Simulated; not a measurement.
**A convergence test on BeTe (F-43m): k mesh of the density**

How far can the k mesh of the density be lowered for the gap of BeTe (F-43m)?

Main program and level: unnamed code; DFT, PBE, plane waves, PAW; PAW set soft_1.

## (1) The starting structure

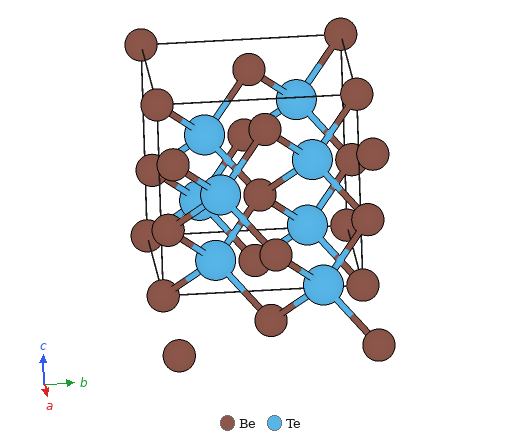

The starting structure, seen slightly off an axis (beryllium brown, tellurium blue). 2×1×1 cells are drawn. This picture shows the conventional cell, with its axes. Bonds to atoms that aren't drawn are left out. Some periodic images of atoms are drawn too.

Structure file:

```cif
data_structure
_symmetry_space_group_name_H-M 'P 1'
_symmetry_Int_Tables_number 1
_cell_length_a 4.0043
_cell_length_b 4.0043
_cell_length_c 4.0043
_cell_angle_alpha 60.000
_cell_angle_beta 60.000
_cell_angle_gamma 60.000
_cell_volume 45.40
loop_
_atom_site_label
_atom_site_type_symbol
_atom_site_fract_x
_atom_site_fract_y
_atom_site_fract_z
_atom_site_occupancy
Be1 Be 0.00000 0.00000 0.00000 1
Te2 Te 0.75000 0.75000 0.75000 1
```

The cell and positions are those that the Materials Project relaxed with its own functionals (PBE, PBE+U or r2SCAN), kept fixed. Spin-orbit coupling is left out unless a step names it.

## (2) k mesh of the density: 2×2×2

Input file input.yaml:

```yaml
crystal:
  lattice:
    - [0.0, 2.8314587876, 2.8314587876]
    - [2.8314587876, 0.0, 2.8314587876]
    - [2.8314587876, 2.8314587876, 0.0]
  atoms:
    - { symbol: Be, position: [0.0, 0.0, 0.0] }
    - { symbol: Te, position: [0.75, 0.75, 0.75] }
kpoints:
  mp_grid: { grid: [2, 2, 2] }
  band_path:
    path:
      - [0.0, 0.0, 0.0]
      - [-0.5, -0.5, 0.0]
      - [-0.375, -0.375, 0.25]
      - [-0.375, 0.0, 0.375]
      - [0.0, 0.0, 0.5]
      - [-0.5, -0.25, 0.25]
    npoints: 1
hamiltonian:
  xc: pbe
  pseudopotentials: { kind: paw, paw: { folder: soft_1 } }
scf:
  occupations: { method: fixed }
  n_extra_bands: 4
output:
  eigenvalues: true
```

Started as:

```console
$ dft run input.yaml --threads 3 --pin off --max-ram 92160MiB --backend cuda --events-out ev --progress --plain --runs-dir out --devices 1 --max-vram 13GiB
```

Numbers of over 12 decimals in the logs are rounded to 6 here.

Log:

```text
scf.n_extra_bands = 4 over 9 filled bands (N_el = 18.0): the run solves 13 bands
GPUs: using 1 of 1 available (devices: 1).
Engine: dft, x86_64-unknown-linux-gnu
Pseudopotentials: kind: paw
Pseudopotential: Be, paw, valence charge 2, recommended cutoff 420 eV (normal), soft_1/Be.paw
Pseudopotential: Te, paw, valence charge 16, recommended cutoff 420 eV (normal), soft_1/Te.paw
Functional definition: PBE
  parameter kappa = 0.804
  parameter beta = 0.066725
  exchange = pbe_x(kappa = kappa, mu = beta*pi^2/3)
  correlation = pbe_c(beta = beta)
device memory: the entry about to start is reckoned to put 1.3 GiB on a device that reports 37.3 GiB free (of which the cap on the GPU budget leaves the run 13.0 GiB)
GPU FFT provider: cuFFT
GPU libraries: cuBLAS 13.8.2, cuFFT 12.4.0, cuSOLVER 12.3.4
Crystal: 2 atoms, lattice volume = 45.401 Å³
Basis set: ecut = 420 eV, 893 PW (Γ)
Bands: 13, of which v1, the nominal top of the filled ones, is band 9 counted from 1 (8 counted from 0)
Symmetry: 24 space group operations
Space group: F-43m (ITA 216), of the structure as read, at distance tolerance 3.6e-5 Å
k-points: 3 of 8
Non-local potential: Be, projectors of the file, l = 0: 2, l = 1: 2, l = 2: 1
Non-local potential: Te, projectors of the file, l = 0: 2, l = 1: 2, l = 2: 2, l = 3: 1
PAW form: soft (Blöchl's): semilocal exchange-correlation on the pseudo side does not see the compensation charge
PAW one-centre angular grid: Be, 110 points (default); XC on 64 Gauss nodes
PAW one-centre angular grid: Te, 590 points (default); XC on 64 Gauss nodes
Initial density: superposition of atomic densities (chi_scale 0.1, normalization cell, long waves kept (reshape's long-wave potential 0.00 eV rms))
Initial wavefunctions: pseudopotential atomic-orbital guess
GPU buffer pool allocated for 19683 grid points (all kernels)
GPU transforms: local potential and band sums: pruned to the plane-wave sphere, on 25×27×27
Functional: x = pbe(κ = 0.804, μ = 0.219515), c = pbe(β = 0.066725)
SCF iter   1: F=—  HF=-7072.015175 eV  |F-HF|=—  |Δ(HF+E_count)|=         —  Δρ=3.69e-2  dr2=7.20e-1  ethr=3.10e-3  ⟨swp⟩=4.3  Hψ=211  notcnv=0  defer=4
preconditioner: auto → none  [insulator: Δε(μ)=2.007 eV  Ē_g=9.775 eV  n_scr=14 (ndim 8)  ℏωp=15.6 eV  f_vac=0.000  ε∞_Penn≈3.5]
SCF iter   2: F=—  HF=-7071.869654 eV  |F-HF|=—  |Δ(HF+E_count)|=   1.46e-1  Δρ=1.57e-2  dr2=1.07e-1  ethr=3.10e-3  ⟨swp⟩=2.0  Hψ=72  notcnv=0  defer=3
SCF iter   3: F=—  HF=-7071.869676 eV  |F-HF|=—  |Δ(HF+E_count)|=   2.23e-5  Δρ=2.50e-3  dr2=1.49e-3  ethr=5.94e-4  ⟨swp⟩=2.3  Hψ=59  notcnv=0  defer=4
SCF iter   4: F=—  HF=-7071.870593 eV  |F-HF|=—  |Δ(HF+E_count)|=   9.17e-4  Δρ=7.35e-4  dr2=2.35e-4  ethr=8.25e-6  ⟨swp⟩=3.3  Hψ=71  notcnv=0  defer=4
SCF iter   5: F=—  HF=-7071.870621 eV  |F-HF|=—  |Δ(HF+E_count)|=   2.77e-5  Δρ=1.51e-4  dr2=1.10e-5  ethr=1.31e-6  ⟨swp⟩=2.7  Hψ=73  notcnv=0  defer=4
SCF iter   6: F=—  HF=-7071.870732 eV  |F-HF|=—  |Δ(HF+E_count)|=   1.12e-4  Δρ=2.26e-5  dr2=1.57e-7  ethr=6.10e-8  ⟨swp⟩=3.0  Hψ=66  notcnv=0  defer=3
SCF iter   7: F=-7071.870733 eV  HF=-7071.870733 eV  |F-HF|=4.49e-9  |Δ(HF+E_count)|=   3.72e-7  Δρ=2.65e-6  dr2=3.86e-9  ethr=5.56e-10  ⟨swp⟩=6.3  Hψ=178  notcnv=0
SCF 1 converged in 7 iterations: F = -7071.870733 eV  dr2 = 3.86e-9
[...]
device memory: the entry about to start is reckoned to put 0.7 GiB on a device that reports 37.3 GiB free (of which the cap on the GPU budget leaves the run 13.0 GiB)
NSCF: frozen V_eff on 6 k-points
SCF converged after 7 iterations
Free energy (F): -7071.870733 eV
Harris-Foulkes:  -7071.870733 eV  (|F-HF|=4.49e-9)
Internal energy: -7071.870733 eV  (E = F + TS)
E sigma→0 (E₀):  -7071.870733 eV
Fermi energy:    7.401986 eV
--- Per-component energies (eV) ---
  E_band       = -262.585469
  E_kinetic    = 195.984813
  E_local      = -1762.355662  (includes V_loc(G=0)·N_el)
  E_nonlocal   = 72.861854
  E_hartree    = 880.203362
  E_xc         = -141.472835
  E_vxc        = -121.044081  (∫ρ·V_xc dr)
  E_paw        = -4736.251138  (= ΣΔE_a)
  E_vpaw       = -408.436879  (= ΣTr[D̂ρ^β])
  E_aug_tail   = 0.000087  (compensation charges beyond the density's cutoff)
  E_ewald      = -1580.841214
  E_smearing   = -0.000000  (= −TS)
  E_closure    = 0.000000  (closes the sum)
  Σ components = -7071.870733   (vs F -7071.870733, Δ=0.00e0)
--- Band table (eV) ---
  k-point 0: bands = [... 5 lower, -4.7683, 7.4020, 7.4020, 7.4020, 10.9182, 10.9182, 10.9182, 11.1003]
  k-point 1: bands = [... 5 lower, -3.4354, 1.9019, 6.2733, 6.2733, 10.3758, 11.9074, 11.9074, 15.1741]
  k-point 2: bands = [... 5 lower, -2.9467, 2.3119, 4.7742, 4.7742, 9.3401, 10.0069, 16.9630, 16.9630]
```

It took 4 s on 1 × NVIDIA H100 80GB HBM3 (shared by 6 runs) with 3 threads of AMD EPYC 7R13 (Zen 3), shared host; peak memory 0.87 GiB; 3.9 s of CPU time.

This step gave:

```
gap                  : 1.938 eV
valence top at       : Γ
conduction bottom at : X
least direct gap     : 3.516 eV
```

The gap is indirect, with the least direct gap 1.58 eV higher.

## (3) k mesh of the density: 4×4×4

input.yaml: that of step 2 with these lines changed.

```diff
@@ -9,3 +9,3 @@
 kpoints:
-  mp_grid: { grid: [2, 2, 2] }
+  mp_grid: { grid: [4, 4, 4] }
   band_path:
```

Log:

```text
[...]
GPUs: using 1 of 1 available (devices: 1).
[...]
GPU FFT provider: cuFFT
GPU libraries: cuBLAS 13.8.2, cuFFT 12.4.0, cuSOLVER 12.3.4
Crystal: 2 atoms, lattice volume = 45.401 Å³
Basis set: ecut = 420 eV, 893 PW (Γ)
Bands: 13, of which v1, the nominal top of the filled ones, is band 9 counted from 1 (8 counted from 0)
[... 1 set-up line as in the run before ...]
[...]
Fermi energy:    7.196294 eV
[...]
--- Band table (eV; the first three rows and the last of 8) ---
  k-point 0: bands = [... 5 lower, -4.9925, 7.1963, 7.1963, 7.1963, 10.8247, 10.8247, 10.8247, 10.8993]
  k-point 1: bands = [... 5 lower, -4.4516, 3.9341, 6.5402, 6.5402, 10.4768, 11.6878, 11.6878, 14.1496]
  k-point 2: bands = [... 5 lower, -3.6887, 1.7618, 6.0913, 6.0913, 10.2317, 11.8055, 11.8055, 15.0263]
  k-point 7: bands = [... 5 lower, -3.1818, 2.6837, 3.5913, 4.0692, 12.4892, 12.7237, 12.7783, 13.3269]
[key lines of the parts left out:]
SCF converged after 7 iterations
Free energy (F): -7073.463755 eV
```

It took 7.6 s on 1 × NVIDIA H100 80GB HBM3 (shared by 6 runs) with 3 threads; peak memory 0.87 GiB; 7.2 s of CPU time.

This step gave:

| Item | Value |
| --- | --- |
| gap | 2.017 eV |
| valence top at | Γ |
| conduction bottom at | X |
| least direct gap | 3.628 eV |

The gap is 2.017 eV, +0.079 eV from the run before at this level.

## (4) k mesh of the density: 8×8×8 (the default)

input.yaml, the sections that differ from step 3:

```yaml
kpoints:
  mp_grid: { grid: [8, 8, 8] }
  band_path:
    path:
      - [[0.0, 0.0, 0.0], [-0.5, -0.5, 0.0], [-0.375, -0.375, 0.25]]
      - [[-0.375, 0.0, 0.375], [0.0, 0.0, 0.0], [0.0, 0.0, 0.5], [-0.5, -0.25, 0.25], [-0.5, -0.5, 0.0]]
    npoints: 10
scf:
  occupations: { method: fermi_dirac, width: 0.02 }
  n_extra_bands: 4
output:
  eigenvalues: true
  write_density: true
  write_potential: true
  elf: true
  volumetric_format: npy
# crystal, hamiltonian: as in step 3
```

Log:

```text
[...]
GPUs: using 1 of 1 available (devices: 1).
[...]
GPU FFT provider: cuFFT
GPU libraries: cuBLAS 13.8.2, cuFFT 12.4.0, cuSOLVER 12.3.4
Crystal: 2 atoms, lattice volume = 45.401 Å³
Basis set: ecut = 420 eV, 893 PW (Γ)
Bands: 13, of which v1, the nominal top of the filled ones, is band 9 counted from 1 (8 counted from 0)
[... 1 set-up line as in the run before ...]
[...]
Fermi energy:    8.188700 eV
[...]
--- Band table (eV; the first three rows and the last of 29) ---
  k-point 0: bands = [... 5 lower, -5.0150, 7.1755, 7.1755, 7.1755, 10.8163, 10.8163, 10.8163, 10.8800]
  k-point 1: bands = [... 5 lower, -4.8711, 5.8844, 6.9481, 6.9481, 10.6967, 11.1523, 11.1523, 12.1979]
  k-point 2: bands = [... 5 lower, -4.4752, 3.9177, 6.5213, 6.5213, 10.4636, 11.6781, 11.6781, 14.1330]
  k-point 28: bands = [... 5 lower, -3.2090, 2.6702, 3.5758, 4.0545, 12.4729, 12.7135, 12.7670, 13.3139]
[key lines of the parts left out:]
SCF converged after 7 iterations
Free energy (F): -7073.540101 eV
```

Run time: 9.4 s. Hardware: 1 × NVIDIA H100 80GB HBM3 (shared by 6 runs) with 3 threads; peak memory 0.89 GiB; 5.2 s of CPU time.

This step gave:

* gap: 2.026 eV
* valence top at: Γ
* conduction bottom at: X
* least direct gap: 3.641 eV

The gap is 2.026 eV, +0.009 eV from the run before at this level.

## (5) k mesh of the density: 10×10×10

input.yaml, the sections that differ from step 4:

```yaml
kpoints:
  mp_grid: { grid: [10, 10, 10] }
  band_path:
    path:
      - [0.0, 0.0, 0.0]
      - [-0.5, -0.5, 0.0]
      - [-0.375, -0.375, 0.25]
      - [-0.375, 0.0, 0.375]
      - [0.0, 0.0, 0.5]
      - [-0.5, -0.25, 0.25]
    npoints: 1
scf:
  occupations: { method: fixed }
  n_extra_bands: 4
# crystal, hamiltonian, output: as in step 4
```

Log:

```text
[...]
GPUs: using 1 of 1 available (devices: 1).
[...]
GPU FFT provider: cuFFT
GPU libraries: cuBLAS 13.8.2, cuFFT 12.4.0, cuSOLVER 12.3.4
Crystal: 2 atoms, lattice volume = 45.401 Å³
Basis set: ecut = 420 eV, 893 PW (Γ)
Bands: 13, of which v1, the nominal top of the filled ones, is band 9 counted from 1 (8 counted from 0)
[... 1 set-up line as in the run before ...]
[...]
Fermi energy:    7.175213 eV
[...]
--- Band table (eV; the first three rows and the last of 47) ---
  k-point 0: bands = [... 5 lower, -5.0154, 7.1752, 7.1752, 7.1752, 10.8162, 10.8162, 10.8162, 10.8798]
  k-point 1: bands = [... 5 lower, -4.9227, 6.2656, 7.0223, 7.0223, 10.7363, 11.0433, 11.0433, 11.8092]
  k-point 2: bands = [... 5 lower, -4.6583, 4.6851, 6.6916, 6.6916, 10.5573, 11.4978, 11.4978, 13.3998]
  k-point 46: bands = [... 5 lower, -3.2124, 2.5869, 3.6999, 4.0985, 11.5405, 12.0405, 13.7217, 14.0986]
[key lines of the parts left out:]
SCF converged after 7 iterations
Free energy (F): -7073.540668 eV
```

The job ended after 9.7 s (1 × NVIDIA H100 80GB HBM3 (shared by 6 runs) with 3 threads; peak memory 0.89 GiB).

This step gave:

```
gap                  : 2.027 eV
valence top at       : Γ
conduction bottom at : X
least direct gap     : 3.641 eV
```

The gap is 2.027 eV, as in the run before at this level.

## (6) The series

Differences are against the last row; a negative gap means that bands overlap, and a run with a band path holds that path's time. Times are wall times on 1 × NVIDIA H100 80GB HBM3 (shared by 6 runs) with 3 threads of AMD EPYC 7R13 (Zen 3), shared host, good to a factor of about two.

```csv
k mesh of the density,gap (eV),direct gap (eV),gap error (eV),energy error (meV/atom),irreducible k,time
2×2×2,1.938,3.516,−0.088,+835.0,3,4 s
4×4×4,2.017,3.628,−0.009,+38.5,8,7.6 s
8×8×8,2.026,3.641,−0.0001,+0.3,29,9.4 s
10×10×10,2.027,3.641,+0.000,+0.0,47,9.7 s
```

## (7) Results

```
2×2×2    : 1.938 eV
4×4×4    : 2.017 eV
8×8×8    : 2.026 eV
10×10×10 : 2.027 eV
```

In words: The gap holds to 0.02 eV from 4×4×4 on. At 2×2×2 the gap is off by −0.088 eV and the energy by +835 meV/atom. The gap is read over the mesh and added points near the edges, so meshes differ mainly through the density and, for a hybrid, the exchange operator.

[Paths, hosts, dates, memory and timing lines, banners, echoed tables and standing remarks are left out of the program output.]

[Logs are printed without paths, hosts, clocks, repeated set-up lines and the standing remarks that a program may print on its own settings, such as how far it seeks lower states.]

[Runs of the session that timed out or met a known fault of the program may be left out.]

[Cells called generated may have been cut or substituted from an entry of the Crystallography Open Database or the Materials Project.]

[Hosts, paths, dates, database ids (printed as entryN), source tags and the programs' standing remarks are cut or masked in the printed files.]
